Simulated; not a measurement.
# Single-point calculation of CH3BZn

The run: single-point calculation of CH3BZn. Method and program: RKS r2SCAN-D4/def2-TZVPP.

The geometry comes from this level: PBE0-D4/def2-TZVP.

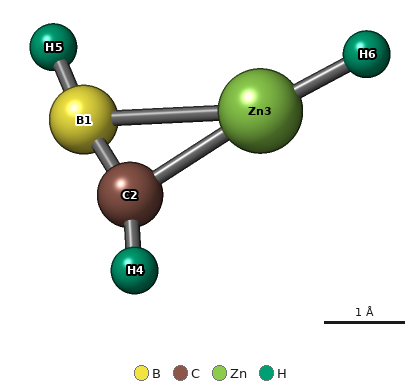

The structure (ball-and-stick view, seen at a tilt; atoms are numbered from 1 in the order of the input). Sticks mark near contacts.

## The input
```yaml
crystal:
  periodic: [false, false, false]
  atoms:
    - {symbol: B, position_ang: [0.816235, 0.851320, -0.516007]}
    - {symbol: C, position_ang: [-0.141728, 0.812326, 0.423718]}
    - {symbol: Zn, position_ang: [-0.507386, -1.090628, 0.125093]}
    - {symbol: H, position_ang: [-0.771089, 1.221542, 1.193267]}
    - {symbol: H, position_ang: [1.626121, 0.737702, -1.361519]}
    - {symbol: H, position_ang: [-0.897841, -2.571075, -0.001800]}
basis:
  gaussian: {orbitals: def2-TZVPP}
hamiltonian: {xc: r2scan, dispersion: d4}
```

Command:
```bash
dft run in.yaml --threads 2 --pin off --events-out ev --progress --plain --max-ram 4352MiB
```

## Log
```
Functional definition: r2SCAN
  name "r2SCAN"
  cite "Furness, Kaplan, Ning, Perdew & Sun, J. Phys. Chem. Lett. 11, 8208 (2020) doi:10.1021/acs.jpclett.0c02405"
  cite "Furness, Kaplan, Ning, Perdew & Sun, J. Phys. Chem. Lett. 11, 9248 (2020) doi:10.1021/acs.jpclett.0c03077"
  parent r2scan
  parameter k0 = 0.174
  parameter k1 = 0.065
  parameter a1 = 4.9479
  exchange = r2scan_x(k0 = k0, k1 = k1, a1 = a1)
  correlation = r2scan_c
1025 factors; their error is unknown
mean field evaluation 1: about -50166.5439 eV, gradient 8.4e1 eV
mean field evaluation 2: about -50114.8072 eV, gradient 1.8e2 eV
mean field evaluation 4: about -50177.8922 eV, gradient 2.1e1 eV
mean field evaluation 8: about -50179.1935 eV, gradient 5.7e-2 eV
mean field evaluation 16: about -50179.1781 eV, gradient 5.0e-5 eV
mean field -50179.17810837 eV, -1844.0507828140 hartree, gradient 5.0e-5 eV, S^2 0.000000; 0 other end points of the search recorded, 0 dependent functions left out
reference -50179.17812235 eV, -1844.0507833279 hartree; 22, 22 occupied and 146, 146 virtual orbitals, 1025 factors
Total energy: -50179.19982488 eV, -1844.0515808810 hartree
```

## Summary

- outcome: converged
- total energy: −50179.1998 eV
- mean-field energy: −50179.1781 eV
- dispersion energy: −0.0217 eV
- SCF solution under orbital rotations: stable
- hardware: 2 threads of Arm Neoverse V2, 23 GiB of memory available, shared host
- wall time: 4.2 s (CPU time 8 s)
- peak memory: 0.2 GiB
